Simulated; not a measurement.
**Run report: MoS2, single-point calculation**

MoS2 (C2/m, 9 atoms in the cell), computed with DFT PBE+D3(BJ), scalar-relativistic, plane waves, PAW, PAW set soft_1, no spin polarisation.

The structure derives from an entry of the Crystallography Open Database.

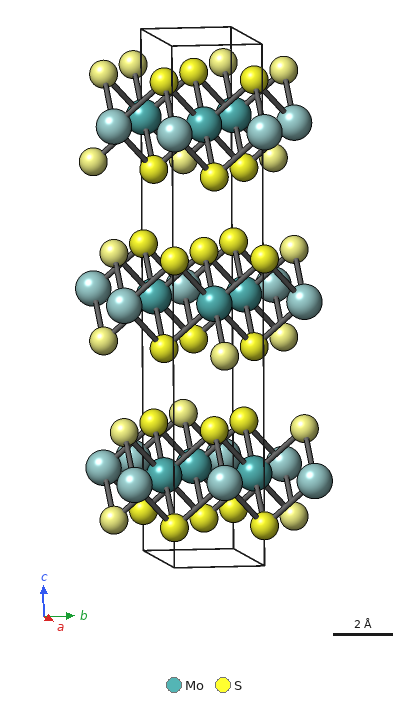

Fig. 1: The structure as given in the input (ball-and-stick view of the cell 2 times as large as that of the calculation, set on its symmetry axes, seen slightly off an axis; neighbours outside the cell are drawn fainter). Near neighbours in the crystal (not all of them lie inside the picture): Mo has 6 S at 2.42 Å; S has 3 Mo at 2.42 Å.

### The input
```yaml
crystal:
  lattice:
    - [-3.1342314962, 0.0, 0.0]
    - [-1.5671157481, -2.7143240971, 0.0]
    - [-4.3095683073, -2.4881304223, 17.8649660053]
  atoms:
    - { symbol: Mo, position: [0.5138736111, 0.5138736111, 0.1666833333] }
    - { symbol: Mo, position: [0.2360958333, -0.7639041667, 0.83335] }
    - { symbol: Mo, position: [-0.1250152778, -0.1250152778, 0.5000166667] }
    - { symbol: S, position: [-0.1794659664, -0.1794659664, 0.9230537815] }
    - { symbol: S, position: [0.4594229225, -0.5405770775, 0.5897204482] }
    - { symbol: S, position: [0.0983118114, 0.0983118114, 0.2563871148] }
    - { symbol: S, position: [0.2905465219, 0.2905465219, 0.4103128852] }
    - { symbol: S, position: [0.9294354108, -0.0705645892, 0.0769795518] }
    - { symbol: S, position: [-0.348342367, -0.348342367, 0.7436462185] }
basis:
  ecutwfc: 420
kpoints:
  mp_grid: { grid: [14, 14, 3] }
hamiltonian:
  xc: pbe
  pseudopotentials: { kind: paw, paw: { folder: soft_1 } }
  dispersion: d3bj
scf:
  occupations: { method: gaussian, width: 0.15 }
output:
  forces: true
  stress: true
  eigenvalues: true
  write_density: true
  write_potential: true
  elf: true
  volumetric_format: npy
```

Run as:
```bash
dft run input.yaml --threads 4 --pin off --max-ram 8192MiB --backend cpu --events-out ev --progress --plain --runs-dir out
```

### The program's output
```
Engine: dft, x86_64-unknown-linux-gnu
Pseudopotentials: kind: paw
Pseudopotential: Mo, paw, valence charge 14, recommended cutoff 420 eV (normal), [file]
Pseudopotential: S, paw, valence charge 6, recommended cutoff 420 eV (normal), [file]
Functional definition: PBE
  parameter kappa = 0.804
  parameter beta = 0.06672455060314922
  exchange = pbe_x(kappa = kappa, mu = beta*pi^2/3)
  correlation = pbe_c(beta = beta)
Crystal: 9 atoms, lattice volume = 151.983 Å³
Basis set: ecut = 420 eV, 2935 PW (Γ), exchange–correlation on 48×48×250 points (8 copies of the dense FFT grid, shifted against one another)
Bands: 48, of which v1, the nominal top of the filled ones, is band 39 counted from 1 (38 counted from 0)
Symmetry: 4 space group operations
Space group: C2/m (ITA 12), of the structure as read, at distance tolerance 5.3e-5 Å
k-points: 162 of 588
Non-local potential: Mo, projectors of the file, l = 0: 3, l = 1: 2, l = 2: 2, l = 3: 1
Non-local potential: S, projectors of the file, l = 0: 2, l = 1: 2, l = 2: 1
PAW form: soft (Blöchl's): semilocal exchange-correlation on the pseudo side does not see the compensation charge
PAW one-centre angular grid: Mo, 590 points (default); XC on 64 Gauss nodes
PAW one-centre angular grid: S, 110 points (default); XC on 64 Gauss nodes
Initial density: superposition of atomic densities (chi_scale 0.1, normalization cell, long waves kept (reshape's long-wave potential 0.06 eV rms))
Initial wavefunctions: pseudopotential atomic-orbital guess
Functional: x = pbe(κ = 0.804, μ = 0.2195149727645171), c = pbe(β = 0.06672455060314922)
SCF iter   1: F=—  HF=-20292.043110 eV  |F-HF|=—  |Δ(HF+E_count)|=         —  Δρ=6.02e-2  dr2=7.03e0  ethr=3.10e-3  ⟨swp⟩=7.8  Hψ=35506  notcnv=0
preconditioner: auto → Kerker (q_TF=auto, 2.441 Å⁻¹)  [metal: Δε(μ)=0.005 eV  Ē_g=7.873 eV  σ=0.150 eV  W_gap=0.02  n_scr=42 (ndim 8)  ℏωp=22.1 eV  f_vac=0.000  D(μ)=3.00/eV (n_scr^D=10)]
SCF iter   2: F=—  HF=-20290.593349 eV  |F-HF|=—  |Δ(HF+E_count)|=    1.45e0  Δρ=3.37e-2  dr2=2.41e0  ethr=3.10e-3  ⟨swp⟩=2.5  Hψ=14004  notcnv=0  defer=324
SCF iter   3: F=—  HF=-20289.914249 eV  |F-HF|=—  |Δ(HF+E_count)|=   6.79e-1  Δρ=7.11e-3  dr2=2.83e-1  ethr=3.09e-3  ⟨swp⟩=2.3  Hψ=12523  notcnv=0  defer=324
SCF iter   4: F=—  HF=-20289.880101 eV  |F-HF|=—  |Δ(HF+E_count)|=   3.41e-2  Δρ=3.06e-3  dr2=2.33e-2  ethr=3.63e-4  ⟨swp⟩=2.1  Hψ=10526  notcnv=0  defer=323
SCF iter   5: F=—  HF=-20289.878939 eV  |F-HF|=—  |Δ(HF+E_count)|=   1.16e-3  Δρ=1.76e-3  dr2=8.02e-3  ethr=2.99e-5  ⟨swp⟩=2.8  Hψ=17189  notcnv=0  defer=323
SCF iter   6: F=—  HF=-20289.878359 eV  |F-HF|=—  |Δ(HF+E_count)|=   5.80e-4  Δρ=2.41e-4  dr2=1.32e-4  ethr=1.03e-5  ⟨swp⟩=2.1  Hψ=10860  notcnv=0  defer=323
SCF iter   7: F=—  HF=-20289.878452 eV  |F-HF|=—  |Δ(HF+E_count)|=   9.25e-5  Δρ=5.06e-5  dr2=8.06e-6  ethr=1.69e-7  ⟨swp⟩=2.2  Hψ=13600  notcnv=0  defer=323
SCF iter   8: F=—  HF=-20289.878332 eV  |F-HF|=—  |Δ(HF+E_count)|=   1.19e-4  Δρ=9.71e-6  dr2=1.39e-6  ethr=1.03e-8  ⟨swp⟩=2.0  Hψ=11770  notcnv=0  defer=323
SCF iter   9: F=—  HF=-20289.878332 eV  |F-HF|=—  |Δ(HF+E_count)|=   1.19e-7  Δρ=3.23e-6  dr2=3.44e-7  ethr=1.78e-9  ⟨swp⟩=2.1  Hψ=10119  notcnv=0  defer=323
SCF iter  10: F=-20289.878332 eV  HF=-20289.878332 eV  |F-HF|=1.17e-8  |Δ(HF+E_count)|=   6.54e-9  Δρ=1.46e-6  dr2=1.61e-8  ethr=1.28e-10  ⟨swp⟩=17.3  Hψ=61336  notcnv=0
SCF 1 converged in 10 iterations: F = -20289.878332 eV  dr2 = 1.61e-8
  greatest PAW one-centre occupation: 0.999 electrons in one spin orbital (limit 2), on the Mo atom at site 1 (counted from 0), in its partial waves of l = 0
```

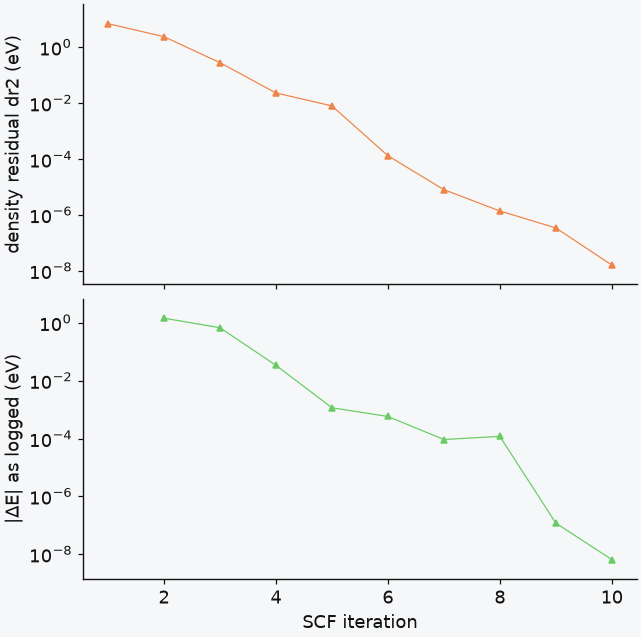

Fig. 2: Convergence of the self-consistent field: density residual dr2 and size of the energy change against the SCF iteration. The residual falls at every step.

```
SCF converged after 10 iterations
Free energy (F): -20289.878332 eV
Harris-Foulkes:  -20289.878332 eV  (|F-HF|=1.17e-8)
Internal energy: -20289.849693 eV  (E = F + TS)
E sigma→0 (E₀):  -20289.864013 eV
Entropy (-TS):   -0.028639 eV (-3.182 meV/atom)
Fermi energy:    11.989997 eV
--- Per-component energies (eV) ---
  E_band       = -395.183088
  E_kinetic    = 1904.365964
  E_local      = -5289.225578  (includes V_loc(G=0)·N_el)
  E_nonlocal   = 652.040512
  E_hartree    = 2015.591058
  E_xc         = -1063.426572
  E_vxc        = -1157.515931  (∫ρ·V_xc dr)
  E_paw        = -13286.184383  (= ΣΔE_a)
  E_vpaw       = -536.031233  (= ΣTr[D̂ρ^β])
  E_aug_tail   = 0.000134  (compensation charges beyond the density's cutoff)
  E_ewald      = -5218.961867
  E_disp       = -4.048961  (pairwise vdW)
  E_smearing   = -0.028639  (= −TS)
  E_closure    = 0.000000  (closes the sum)
  Σ components = -20289.878332   (vs F -20289.878332, Δ=0.00e0)
--- Forces (eV/Å), atoms counted from 1 ---
  atom   1  Mo    -0.07535904    -0.04350856    -0.01814467
  atom   2  Mo     0.07535904     0.04350856     0.01814467
  atom   3  Mo     0.00000000     0.00000000     0.00000000
  atom   4  S      0.06529954     0.03770071    -0.09722123
  atom   5  S      0.00087856     0.00050724    -0.00700039
  atom   6  S      0.01102588     0.00636579    -0.00179301
  atom   7  S     -0.00087856    -0.00050724     0.00700039
  atom   8  S     -0.06529954    -0.03770071     0.09722123
  atom   9  S     -0.01102588    -0.00636579     0.00179301
  max |Σ_I F_I| component: 4.16e-17 eV/Å
--- Stress (GPa, compression-positive) ---
        0.084990      -0.039949      -0.551320
       -0.039949       0.131119      -0.318305
       -0.551320      -0.318305       0.210015
  P = ⅓ Tr σ = 0.1420 GPa (1.420 kbar)
--- Band table (eV; the first three rows and the last of 162) ---
  k-point 0: bands = ["-49.7044", "-49.7044", "-49.6972", "-23.7982", "-23.7981", "-23.7891", "-23.6346", "-23.6346", "-23.6336", "-23.6336", "-23.6279", "-23.6278", "-3.2530", "-2.9528", "-2.9502", "-2.0067", "-1.9979", "-1.5147", "4.7618", "5.6789", "5.6880", "8.2770", "8.2901", "8.3013", "8.3101", "8.3117", "8.3164", "8.3562", "8.3742", "10.4134", "10.5939", "11.1816", "11.1830", "11.1917", "11.1954", "11.2007", "11.2009", "11.7452", "11.7533", "11.8780", "11.8788", "11.9117", "11.9448", "12.0219", "12.0698", "15.1247", "15.2011", "15.2293"]
  k-point 1: bands = ["-49.7044", "-49.7044", "-49.6972", "-23.7982", "-23.7982", "-23.7891", "-23.6346", "-23.6346", "-23.6336", "-23.6336", "-23.6279", "-23.6278", "-3.2170", "-3.1110", "-2.7872", "-2.2170", "-1.7618", "-1.5817", "4.8803", "5.2120", "6.1331", "7.7849", "8.2870", "8.2910", "8.2997", "8.3001", "8.3170", "8.3209", "9.0915", "9.8245", "11.0700", "11.1832", "11.1841", "11.1893", "11.1900", "11.2031", "11.2047", "11.4869", "11.8381", "11.8737", "11.8766", "11.9463", "11.9730", "12.0225", "12.0468", "15.1497", "15.1760", "15.2452"]
  k-point 2: bands = ["-49.7022", "-49.7022", "-49.6950", "-23.7940", "-23.7939", "-23.7849", "-23.6556", "-23.6556", "-23.6496", "-23.6393", "-23.6392", "-23.6327", "-3.1674", "-2.9048", "-2.8353", "-2.0118", "-1.9160", "-1.4947", "4.8757", "5.6666", "5.8701", "7.6808", "7.8344", "8.0671", "8.3294", "8.3573", "8.3639", "8.8139", "8.9180", "10.3414", "10.6427", "10.6752", "10.7109", "10.8123", "10.8419", "10.8945", "10.9038", "11.4736", "11.4833", "12.1082", "12.1620", "12.2275", "12.2983", "12.3228", "12.3940", "14.9341", "14.9580", "15.0822"]
  k-point 161: bands = ["-49.6588", "-49.6588", "-49.6517", "-24.0603", "-24.0603", "-24.0535", "-23.7324", "-23.7324", "-23.7268", "-23.7110", "-23.7110", "-23.7019", "-1.4052", "-1.3618", "-1.2828", "-0.6479", "-0.5527", "-0.4882", "4.7950", "4.8721", "4.9902", "6.2905", "6.3896", "6.4711", "6.7800", "7.3112", "7.4401", "7.9730", "8.0481", "8.0926", "8.7829", "9.1966", "9.2499", "9.6294", "9.8463", "10.1209", "10.3491", "10.4682", "10.6987", "13.3529", "13.3533", "13.3592", "13.8563", "13.9670", "14.1011", "15.0877", "15.4749", "15.6895"]
```

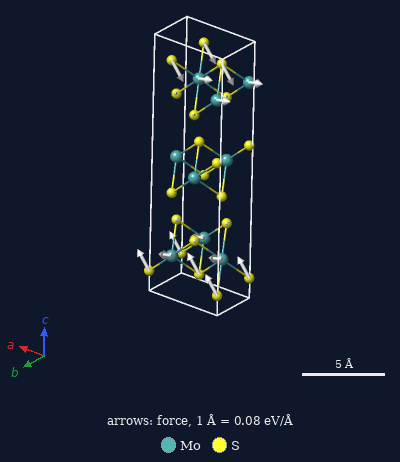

Fig. 3: Forces on the atoms as white arrows (ball-and-stick view of the cell 2 times as large as that of the calculation, set on its symmetry axes, seen at an oblique angle); the smallest are left out. The largest act on S4, S8 (0.12 eV/Å); Mo1, Mo2 (0.09 eV/Å). Atoms are counted from 1 in the order of the input and aren't labelled in the picture. The geometry is not a stationary point of this energy.

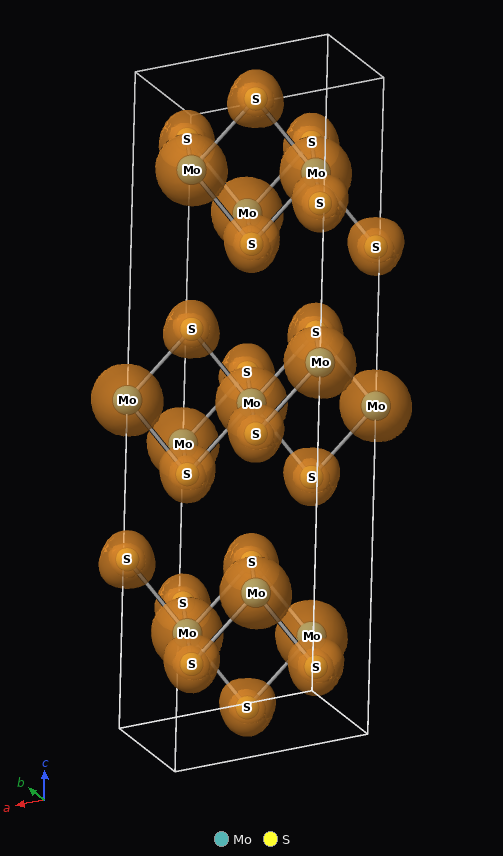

Fig. 4: Isosurface of the valence pseudo-density at 1 e/Å³ (orange), seen at an oblique angle. Sticks mark near contacts. The outline is the cell set on symmetry axes. At this value the density breaks into separate islands; it holds about 45 % of the electrons treated as valence (semicore included). It is pinched off along the Mo–S (2.42 Å) contacts. On the grid the lowest density along these lines, outside the cores, is 0.56 e/Å³ (Mo–S, 2.42 Å). The fields are those of the smooth PAW valence density.

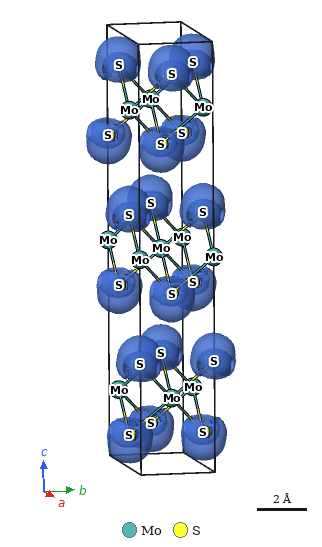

Fig. 5: Isosurface of the ELF at 0.8 (blue), seen slightly off an axis. Core shells and regions of very low density are left out. Sticks mark near contacts. The outline is the cell set on symmetry axes. Along the contacts the grid gives the following. Mo–S (2.42 Å): the ELF is about 0.40 at the midpoint.

### Key numbers

- outcome: converged
- space group (tolerance 0.01 Å): C2/m (12)
- electrons treated: 78
- free energy: −20289.8783 eV
- Fermi energy: 11.990 eV
- gap on the k-point mesh: none (metallic)
- pressure: 0.14 GPa
- largest force (length of the vector): 0.123 eV/Å
- hardware: 4 threads of Intel Xeon (Granite Rapids), 32 GiB of memory available, shared host
- wall time: 13 s (CPU time 49 s)
- peak memory: 1.1 GiB
